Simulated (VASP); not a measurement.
# ZrPbO3: convergence with the PAW data sets and SCF threshold

Aim: find what the PAW data sets and SCF threshold change for ZrPbO3, and what they cost. The series runs use LDA. The PAW data sets tried: minimal 64: Zr_sv Pb O; recommended 64: Zr_sv Pb_d O; recommended 54: Zr_sv Pb_d O; gw 64: Zr_sv_GW Pb_d_GW O_GW; hard 64: Zr_sv Pb_d O_h; soft 64: Zr_sv Pb_d O_s. The SCF threshold tried: EDIFF = 0.01; EDIFF = 0.001; EDIFF = 1E-04; EDIFF = 1E-05; EDIFF = 1E-06; EDIFF = 1E-08. The start is a computed cell from the Materials Project.

Method: LDA; plane waves and PAW (Zr_sv, Pb, O), in the first sound run; inputs show where later runs differ, in VASP 6.6.1.

## (1) The structure

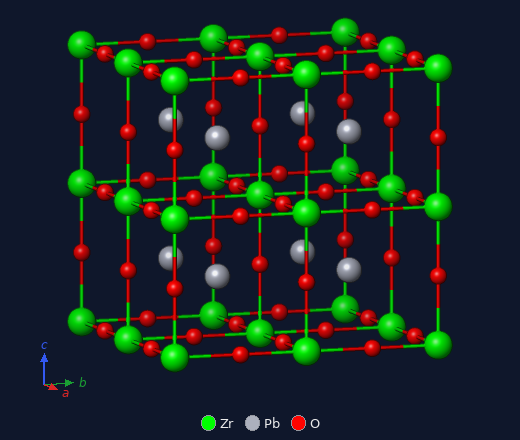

The starting structure, seen slightly off an axis (zirconium green, lead light grey, oxygen red). 2×2×2 cells are drawn. Some periodic images of atoms are drawn too.

Coordinates:

```xyz
5
Lattice="4.2089 0.0000 0.0000 0.0000 4.2089 0.0000 0.0000 0.0000 4.2089" Properties=species:S:1:pos:R:3 pbc="T T T"
Zr    0.0000    0.0000    0.0000
Pb    2.1045    2.1045    2.1045
O     2.1045    0.0000    0.0000
O     0.0000    0.0000    2.1045
O     0.0000    2.1045    0.0000
```

## (2) PAW data sets: minimal 64: Zr sv Pb O

Data sets differ in which electrons are valence and how hard the partial waves are. LDA, the lowest rung, knows the local density alone.

Input file INCAR:

```
SYSTEM = ZrPbO3
PREC = Accurate
ENCUT = 520
EDIFF = 1E-06
NELM = 100
ISMEAR = -1
SIGMA = 0.05
LREAL = .FALSE.
ALGO = Normal
GGA = CA
NBANDS = 23
LASPH = .TRUE.
LORBIT = 11
LWAVE = .FALSE.
LCHARG = .FALSE.
KPAR = 4
ISIF = 2
```

Input file POSCAR:

```
ZrPbO3
1.0
    4.2089330000      0.0000000000      0.0000000000
    0.0000000000      4.2089330000      0.0000000000
    0.0000000000      0.0000000000      4.2089330000
Zr Pb O
1 1 3
Direct
    0.0000000000      0.0000000000      0.0000000000
    0.5000000000      0.5000000000      0.5000000000
    0.5000000000      0.0000000000      0.0000000000
    0.0000000000      0.0000000000      0.5000000000
    0.0000000000      0.5000000000      0.0000000000
```

Input file KPOINTS:

```
Automatic mesh
0
Gamma
6 6 6
0 0 0
```

Potentials, in the order of the species: Zr_sv, Pb and O (PBE family, release 64).

Command:

```
mpirun -np 4 vasp_std
```

Log:

```text
[banner, memory and clock lines left out]
running    4 mpi-ranks, on    1 nodes
 distrk:  each k-point on    1 cores,    4 groups
 distr:  one band on    1 cores,    1 groups

 POSCAR found type information on POSCAR ZrPbO
 POSCAR found :  3 types and       5 ions
|                                                                             |
|               ----> ADVICE to this user running VASP <----                  |
|                                                                             |
|     You enforced a specific xc type in the INCAR file but a different       |
|     [... a line on the potential file left out ...]
|     I HOPE YOU KNOW WHAT YOU ARE DOING!                                     |
|                                                                             |

 LDA part: xc-table for (Slater(with rela. corr.)+CA(PZ))
 , standard interpolation
 POSCAR, INCAR and KPOINTS ok, starting setup
 FFT: planning ... GRIDC
 FFT: planning ... GRID_SOFT
 FFT: planning ... GRID
 WAVECAR not read
 entering main loop
       N       E                     dE             d eps       ncg     rms          rms(c)
DAV:   1     0.262795891784E+03    0.26280E+03   -0.17745E+04   920   0.141E+03
DAV:   2    -0.321957608502E+02   -0.29499E+03   -0.28291E+03  1266   0.334E+02
DAV:   3    -0.500472546052E+02   -0.17851E+02   -0.17757E+02  1186   0.859E+01
DAV:   4    -0.512148745746E+02   -0.11676E+01   -0.11672E+01  1491   0.147E+01
DAV:   5    -0.512219152606E+02   -0.70407E-02   -0.70406E-02  1175   0.138E+00    0.286E+01
DAV:   6    -0.436573685481E+02    0.75645E+01   -0.40686E+01   934   0.439E+01    0.135E+01
DAV:   7    -0.433305389792E+02    0.32683E+00   -0.37513E+00   936   0.120E+01    0.900E+00
DAV:   8    -0.432027392303E+02    0.12780E+00   -0.36316E-01  1145   0.438E+00    0.127E+00
DAV:   9    -0.432037366492E+02   -0.99742E-03   -0.35671E-02  1118   0.930E-01    0.128E+00
DAV:  10    -0.432037286060E+02    0.80432E-05   -0.18241E-03  1073   0.359E-01    0.744E-01
DAV:  11    -0.432037112438E+02    0.17362E-04   -0.60824E-04  1179   0.221E-01    0.173E-01
DAV:  12    -0.432037002946E+02    0.10949E-04   -0.17282E-05  1191   0.288E-02    0.112E-01
DAV:  13    -0.432036947134E+02    0.55812E-05   -0.17290E-05   928   0.205E-02    0.112E-02
DAV:  14    -0.432036947543E+02   -0.40925E-07   -0.16656E-06   687   0.588E-03
   1 F= -.43203695E+02 E0= -.43203695E+02  d E =-.920657E-10
```

The job ended after 8.8 s (4 MPI ranks of AMD EPYC 7R43, shared host; peak memory 0.59 GiB).

Lines that name or quote the potential files are left out of all logs, and their timing lines are given in words.

From OUTCAR (step 2):

```text
ion  position               nearest neighbor table
   1  0.000  0.000  0.000-   3 2.10   4 2.10   5 2.10   4 2.10   5 2.10   3 2.10   2 3.65   2 3.65
                             2 3.65   2 3.65   2 3.65   2 3.65   2 3.65   2 3.65
   2  0.500  0.500  0.500-   3 2.98   4 2.98   5 2.98   3 2.98   5 2.98   3 2.98   4 2.98   3 2.98
                             4 2.98   5 2.98   5 2.98   4 2.98   1 3.65   1 3.65   1 3.65   1 3.65
   3  0.500  0.000  0.000-   1 2.10   1 2.10   2 2.98   2 2.98   2 2.98   2 2.98
   4  0.000  0.000  0.500-   1 2.10   1 2.10   2 2.98   2 2.98   2 2.98   2 2.98
   5  0.000  0.500  0.000-   1 2.10   1 2.10   2 2.98   2 2.98   2 2.98   2 2.98

  LATTYP: Found a simple cubic cell.
 ALAT       =     4.2089330000

 Subroutine GETGRP returns: Found 48 space group operations
 (whereof 48 operations were pure point group operations)

The static configuration has the point symmetry O_h .

 Found     20 irreducible k-points:

   k-points           NKPTS =     20   k-points in BZ     NKDIM =     20   number of bands    NBANDS=     23

   dimension x,y,z NGX =    32 NGY =   32 NGZ =   32
   dimension x,y,z NGXF=    64 NGYF=   64 NGZF=   64

   ENCUT  =  520.0 eV  38.22 Ry    6.18 a.u.   7.83  7.83  7.83*2*pi/ulx,y,z

   NELECT =      34.0000    total number of electrons

 k-points in reciprocal lattice and weights: Automatic mesh
   0.00000000  0.00000000  0.00000000       0.005
   0.16666667  0.00000000  0.00000000       0.028
   0.33333333  0.00000000  0.00000000       0.028
   0.50000000  0.00000000  0.00000000       0.014
   0.16666667  0.16666667  0.00000000       0.056
   0.33333333  0.16666667  0.00000000       0.111
   0.50000000  0.16666667  0.00000000       0.056
   0.33333333  0.33333333  0.00000000       0.056
   0.50000000  0.33333333  0.00000000       0.056
[...]
0.50000000  0.50000000  0.33333333       0.028
   0.50000000  0.50000000  0.50000000       0.005

 average (electrostatic) potential at core
       1 -77.7465       2 -42.5670       3 -69.1197       4 -69.1197       5 -69.1197

 E-fermi :   4.8547

 k-point     1 :       0.0000    0.0000    0.0000
  band No.  band energies     occupation
    ...
     13       2.8181      2.00000
     14       2.8181      2.00000
     15       3.3216      2.00000
     16       3.3216      2.00000
     17       3.3216      2.00000
     18       7.2861      0.00000
     19       7.2861      0.00000
     20       7.2861      0.00000
     21       9.8214      0.00000
     22       9.8214      0.00000
    ...

 k-point     2 :       0.1667    0.0000    0.0000
  band No.  band energies     occupation
    ...
     13       2.6340      2.00000
     14       2.7529      2.00000
     15       2.7811      2.00000
     16       3.2818      2.00000
     17       3.2818      2.00000
     18       7.2978      0.00000
     19       7.7758      0.00000
     20       7.7758      0.00000
     21       8.6038      0.00000
     22       9.6980      0.00000
    ...

 k-point     3 :       0.3333    0.0000    0.0000
  band No.  band energies     occupation
    ...
     13       2.3287      2.00000
     14       2.6278      2.00000
     15       3.0580      2.00000
     16       3.2816      2.00000
     17       3.2816      2.00000
     18       6.8709      0.00000
     19       7.3216      0.00000
     20       8.4799      0.00000
     21       8.4799      0.00000
     22       9.7181      0.00000
    ...

  Total       -5.2335758     -5.2335758     -5.2335758      0.0000000      0.0000000     -0.0000000
  in kB     -112.4587009   -112.4587009   -112.4587009      0.0000000      0.0000000     -0.0000000
  external PRESSURE =    -112.4587009 kB  Pullay stress =       0.0000000 kB

  energy-cutoff  :      520.00
  volume of cell :       74.56
      direct lattice vectors                 reciprocal lattice vectors
     4.208933000  0.000000000  0.000000000     0.237589907  0.000000000  0.000000000
     0.000000000  4.208933000  0.000000000     0.000000000  0.237589907  0.000000000
     0.000000000  0.000000000  4.208933000     0.000000000  0.000000000  0.237589907

 POSITION                                       TOTAL-FORCE (eV/Angst)
 -----------------------------------------------------------------------------------
      0.00000      0.00000      0.00000         0.000000      0.000000      0.000000
      2.10447      2.10447      2.10447         0.000000      0.000000      0.000000
      2.10447      0.00000      0.00000         0.000000      0.000000      0.000000
      0.00000      0.00000      2.10447         0.000000      0.000000      0.000000
      0.00000      2.10447      0.00000         0.000000      0.000000      0.000000
 -----------------------------------------------------------------------------------
    total drift:                                0.000000      0.000000     -0.000000

  FREE ENERGIE OF THE ION-ELECTRON SYSTEM (eV)
  ---------------------------------------------------
  free  energy   TOTEN  =       -43.2036947543 eV

  energy  without entropy=      -43.2036947542  energy(sigma->0) =      -43.20369475

 total charge
# of ion       s       p       d       tot
------------------------------------------
    1        2.199   6.076   1.403   9.678
    2        1.819   0.610   0.092   2.522
    3        1.555   3.414   0.000   4.970
    4        1.555   3.414   0.000   4.970
    5        1.555   3.414   0.000   4.970
--------------------------------------------------
tot          8.685  16.930   1.495  27.110

[... 3 further parts left out ...]
```

The gap is read on the k-mesh alone, so it is an upper bound where the band edges lie off the mesh. Spin-orbit coupling is off here; with elements this heavy it splits and shifts levels by tenths of an eV or more. The PAW data sets were made with PBE, though LDA sets exist; this is a small mismatch. The data set Pb keeps the semicore shell frozen, which is cheaper and a little less accurate.

This step gave:

- SCF cycles: 14
- electrons: 34
- bands: 23
- irreducible k-points: 20
- symmetry operations: 48
- free energy (TOTEN): -43.20 eV
- Fermi energy: 4.855 eV
- pressure: -11.25 GPa
- metallic: no
- valence top at k: 0.5, 0.5, 0
- conduction bottom at k: 0.5, 0, 0
- least direct gap at k: 0.5, 0, 0
- gap on the k-mesh: 2.157 eV
- least direct gap on the k-mesh: 2.298 eV

The series starts at -8.6407 eV an atom and -11.25 GPa, after 14 cycles in 8.8 s.

## (3) PAW data sets: recommended 64: Zr sv Pb d O

This step: LDA; plane waves and PAW (Zr_sv, Pb_d, O) (VASP 6.6.1).

INCAR, as its differences from that of step 2:

```diff
@@ -10,3 +10,3 @@
 GGA = CA
-NBANDS = 23
+NBANDS = 28
 LASPH = .TRUE.
```

POSCAR is that of step 2.

KPOINTS is that of step 2.

Potentials, in the order of the species: Zr_sv, Pb_d and O (PBE family, release 64).

Command:

```
mpirun -np 4 vasp_std
```

Log:

```text
[banner, memory and clock lines left out]
running    4 mpi-ranks, on    1 nodes
[...]
[... a notice as in an earlier step ...]

 LDA part: xc-table for (Slater(with rela. corr.)+CA(PZ))
 , standard interpolation
 POSCAR, INCAR and KPOINTS ok, starting setup
[...]
entering main loop
       N       E                     dE             d eps       ncg     rms          rms(c)
DAV:   1     0.533644147144E+03    0.53364E+03   -0.22906E+04  1120   0.178E+03
DAV:   2     0.114882653962E+02   -0.52216E+03   -0.49911E+03  1256   0.483E+02
DAV:   3    -0.479988597190E+02   -0.59487E+02   -0.57801E+02  1408   0.172E+02
DAV:   4    -0.510924027448E+02   -0.30935E+01   -0.30871E+01  1812   0.361E+01
[...]
DAV:  11    -0.431395953459E+02    0.82964E-04   -0.90480E-04  1352   0.411E-01    0.747E-02
DAV:  12    -0.431395864567E+02    0.88892E-05   -0.69433E-05  1564   0.100E-01    0.575E-03
DAV:  13    -0.431395873817E+02   -0.92499E-06   -0.73215E-06  1648   0.207E-02
   1 F= -.43139587E+02 E0= -.43139587E+02  d E =-.923803E-10
```

The job ended after 9.6 s (4 MPI ranks; peak memory 0.6 GiB; 36 s of CPU time).

OUTCAR, selected parts (step 3):

```text
  Total       -4.9582356     -4.9582356     -4.9582356     -0.0000000      0.0000000     -0.0000000
  in kB     -106.5422104   -106.5422104   -106.5422104     -0.0000000      0.0000000     -0.0000000
  external PRESSURE =    -106.5422104 kB  Pullay stress =       0.0000000 kB

  FREE ENERGIE OF THE ION-ELECTRON SYSTEM (eV)
  ---------------------------------------------------
  free  energy   TOTEN  =       -43.1395873817 eV

  energy  without entropy=      -43.1395873816  energy(sigma->0) =      -43.13958738

[... 2 parts as in an earlier step ...]

[... 2 further parts left out ...]
[key lines of the parts left out:]
E-fermi :   5.7996
```

With 44 valence electrons the pressure is -10.65 GPa, +0.59 GPa from the first of the series, after 13 cycles in 9.6 s.

## (4) PAW data sets: recommended 54: Zr sv Pb d O

INCAR is that of step 3.

POSCAR is that of step 3.

KPOINTS is that of step 3.

Potentials, in the order of the species: Zr_sv, Pb_d and O (PBE family, release 54).

Command:

```
mpirun -np 4 vasp_std
```

Log:

```text
[... set-up lines as in an earlier step ...]
 entering main loop
       N       E                     dE             d eps       ncg     rms          rms(c)
[... 13 cycles as in an earlier step ...]
   1 F= -.43139587E+02 E0= -.43139587E+02  d E =-.923803E-10
```

Elapsed: 9.6 s, on 4 MPI ranks; peak memory 0.61 GiB; 36 s of CPU time.

Parts of OUTCAR (step 4):

```text
[... 6 parts as in an earlier step ...]

[... 1 further part left out ...]
[key lines of the parts left out:]
E-fermi :   5.7996
```

With 44 valence electrons the pressure is -10.65 GPa, +0.59 GPa from the first of the series, after 13 cycles in 9.6 s.

## (5) PAW data sets: GW 64: Zr sv GW Pb d GW O GW

This step: LDA; plane waves and PAW (Zr_sv_GW, Pb_d_GW, O_GW) (VASP 6.6.1).

INCAR, as its differences from that of step 4:

```diff
@@ -2,3 +2,3 @@
 PREC = Accurate
-ENCUT = 520
+ENCUT = 540
 EDIFF = 1E-06
@@ -10,3 +10,3 @@
 GGA = CA
-NBANDS = 28
+NBANDS = 29
 LASPH = .TRUE.
```

POSCAR is that of step 4.

KPOINTS is that of step 4.

PAW data sets: Zr_sv_GW, Pb_d_GW and O_GW (PBE family, release 64).

Command:

```
mpirun -np 4 vasp_std
```

Log:

```text
[... set-up lines as in an earlier step ...]
 entering main loop
       N       E                     dE             d eps       ncg     rms          rms(c)
DAV:   1     0.531003547847E+03    0.53100E+03   -0.26546E+04  1820   0.235E+03
DAV:   2     0.632262667960E+00   -0.53037E+03   -0.50489E+03  1815   0.830E+02
DAV:   3    -0.523330893058E+02   -0.52965E+02   -0.51627E+02  1824   0.211E+02
DAV:   4    -0.543126042583E+02   -0.19795E+01   -0.19643E+01  1758   0.443E+01
[...]
DAV:  12    -0.450398017782E+02   -0.17691E-04   -0.41844E-04  1897   0.181E-01    0.879E-03
DAV:  13    -0.450398016124E+02    0.16572E-06   -0.22849E-05  1954   0.534E-02    0.601E-03
DAV:  14    -0.450398012508E+02    0.36164E-06   -0.29939E-06  1305   0.176E-02
   1 F= -.45039801E+02 E0= -.45039801E+02  d E =-.535802E-10
```

Elapsed: 16 s, on 4 MPI ranks; peak memory 0.71 GiB; 60 s of CPU time.

Parts of OUTCAR (step 5):

```text
  Total       -5.1928733     -5.1928733     -5.1928733      0.0000000     -0.0000000      0.0000000
  in kB     -111.5840886   -111.5840886   -111.5840886      0.0000000     -0.0000000      0.0000000
  external PRESSURE =    -111.5840886 kB  Pullay stress =       0.0000000 kB

  FREE ENERGIE OF THE ION-ELECTRON SYSTEM (eV)
  ---------------------------------------------------
  free  energy   TOTEN  =       -45.0398012508 eV

  energy  without entropy=      -45.0398012507  energy(sigma->0) =      -45.03980125

[... 1 part as in an earlier step ...]

[... 3 further parts left out ...]
[key lines of the parts left out:]
E-fermi :   4.3876
```

With 46 valence electrons the pressure is -11.16 GPa, +0.09 GPa from the first of the series, after 14 cycles in 16 s.

## (6) PAW data sets: hard 64: Zr sv Pb d O h

This step: LDA; plane waves and PAW (Zr_sv, Pb_d, O_h) (VASP 6.6.1).

INCAR, as its differences from that of step 5:

```diff
@@ -2,3 +2,3 @@
 PREC = Accurate
-ENCUT = 540
+ENCUT = 1000
 EDIFF = 1E-06
@@ -10,3 +10,3 @@
 GGA = CA
-NBANDS = 29
+NBANDS = 28
 LASPH = .TRUE.
```

POSCAR is that of step 5.

KPOINTS is that of step 5.

PAW data sets: Zr_sv, Pb_d and O_h (PBE family, release 64).

Command:

```
mpirun -np 4 vasp_std
```

Log:

```text
[... set-up lines as in an earlier step ...]
 entering main loop
       N       E                     dE             d eps       ncg     rms          rms(c)
DAV:   1     0.730125149020E+03    0.73013E+03   -0.33156E+04  1120   0.288E+03
DAV:   2     0.879033059341E+02   -0.64222E+03   -0.62050E+03  1204   0.657E+02
DAV:   3    -0.407469700196E+02   -0.12865E+03   -0.12252E+03  1656   0.236E+02
DAV:   4    -0.509222240150E+02   -0.10175E+02   -0.10111E+02  1796   0.624E+01
[...]
DAV:  12    -0.431656990039E+02    0.63523E-05   -0.18143E-04  1868   0.155E-01    0.144E-02
DAV:  13    -0.431656984450E+02    0.55897E-06   -0.14395E-05  1688   0.364E-02    0.495E-03
DAV:  14    -0.431656984423E+02    0.26630E-08   -0.16833E-06   860   0.904E-03
   1 F= -.43165698E+02 E0= -.43165698E+02  d E =-.881261E-10
```

Elapsed: 37 s, on 4 MPI ranks; peak memory 1.2 GiB; 2.4 min of CPU time.

Parts of OUTCAR (step 6):

```text
  Total       -4.8857809     -4.8857809     -4.8857809      0.0000000      0.0000000     -0.0000000
  in kB     -104.9853100   -104.9853100   -104.9853100      0.0000000      0.0000000     -0.0000000
  external PRESSURE =    -104.9853100 kB  Pullay stress =       0.0000000 kB

 POSITION                                       TOTAL-FORCE (eV/Angst)
 -----------------------------------------------------------------------------------
      0.00000      0.00000      0.00000         0.000000      0.000000      0.000000
      2.10447      2.10447      2.10447         0.000000      0.000000      0.000000
      2.10447      0.00000      0.00000         0.000000      0.000000      0.000000
      0.00000      0.00000      2.10447         0.000000      0.000000      0.000000
      0.00000      2.10447      0.00000         0.000000      0.000000      0.000000
 -----------------------------------------------------------------------------------
    total drift:                                0.000000     -0.000000      0.000000

  FREE ENERGIE OF THE ION-ELECTRON SYSTEM (eV)
  ---------------------------------------------------
  free  energy   TOTEN  =       -43.1656984423 eV

  energy  without entropy=      -43.1656984422  energy(sigma->0) =      -43.16569844

[... 1 part as in an earlier step ...]

[... 2 further parts left out ...]
[key lines of the parts left out:]
E-fermi :   6.1105
```

With 44 valence electrons the pressure is -10.50 GPa, +0.75 GPa from the first of the series, after 14 cycles in 37 s.

## (7) PAW data sets: soft 64: Zr sv Pb d O s

This step: LDA; plane waves and PAW (Zr_sv, Pb_d, O_s) (VASP 6.6.1).

INCAR, as its differences from that of step 6:

```diff
@@ -2,3 +2,3 @@
 PREC = Accurate
-ENCUT = 1000
+ENCUT = 400
 EDIFF = 1E-06
```

POSCAR is that of step 6.

KPOINTS is that of step 6.

The projector-augmented-wave data sets are Zr_sv, Pb_d and O_s (PBE family, release 64).

Command:

```
mpirun -np 4 vasp_std
```

Log:

```text
[... set-up lines as in an earlier step ...]
 entering main loop
       N       E                     dE             d eps       ncg     rms          rms(c)
DAV:   1     0.465152759708E+03    0.46515E+03   -0.19669E+04  1120   0.147E+03
DAV:   2    -0.106164595058E+02   -0.47577E+03   -0.45828E+03  1192   0.457E+02
DAV:   3    -0.492210307952E+02   -0.38605E+02   -0.38133E+02  1328   0.154E+02
DAV:   4    -0.512169026366E+02   -0.19959E+01   -0.19928E+01  1936   0.287E+01
[...]
DAV:  11    -0.431338422480E+02    0.64325E-05   -0.43852E-04  1660   0.183E-01    0.812E-02
DAV:  12    -0.431338463653E+02   -0.41173E-05   -0.47837E-05  1488   0.622E-02    0.184E-02
DAV:  13    -0.431338464007E+02   -0.35483E-07   -0.15905E-06  1040   0.859E-03
   1 F= -.43133846E+02 E0= -.43133846E+02  d E =-.100744E-09
```

Run time: 7.8 s. Hardware: 4 MPI ranks; peak memory 0.47 GiB.

Parts of OUTCAR (step 7):

```text
  Total       -4.9365570     -4.9365570     -4.9365570     -0.0000000     -0.0000000     -0.0000000
  in kB     -106.0763824   -106.0763824   -106.0763824     -0.0000000     -0.0000000     -0.0000000
  external PRESSURE =    -106.0763824 kB  Pullay stress =       0.0000000 kB

  FREE ENERGIE OF THE ION-ELECTRON SYSTEM (eV)
  ---------------------------------------------------
  free  energy   TOTEN  =       -43.1338464007 eV

  energy  without entropy=      -43.1338464006  energy(sigma->0) =      -43.13384640

[... 2 parts as in an earlier step ...]

[... 2 further parts left out ...]
[key lines of the parts left out:]
E-fermi :   6.0233
```

With 44 valence electrons the pressure is -10.61 GPa, +0.64 GPa from the first of the series, after 13 cycles in 7.8 s.

(Continued in part 2 of 2.)

[Lines on the potential files, build, host, timing and source positions are cut from VASP's logs without a mark.]

[Logs are printed without paths, hosts, clocks, repeated set-up lines and the standing remarks that a program may print on its own settings, such as how far it seeks lower states.]

[Hosts, paths, dates, database ids (printed as entryN), source tags and the programs' standing remarks are cut or masked in the printed files.]

[A measured line is paired with the nearest computed mode of its activity, which favours agreement.]

[In band tables of VASP the shares of atoms and orbitals are scaled to a sum of 1 inside the atoms' spheres.]
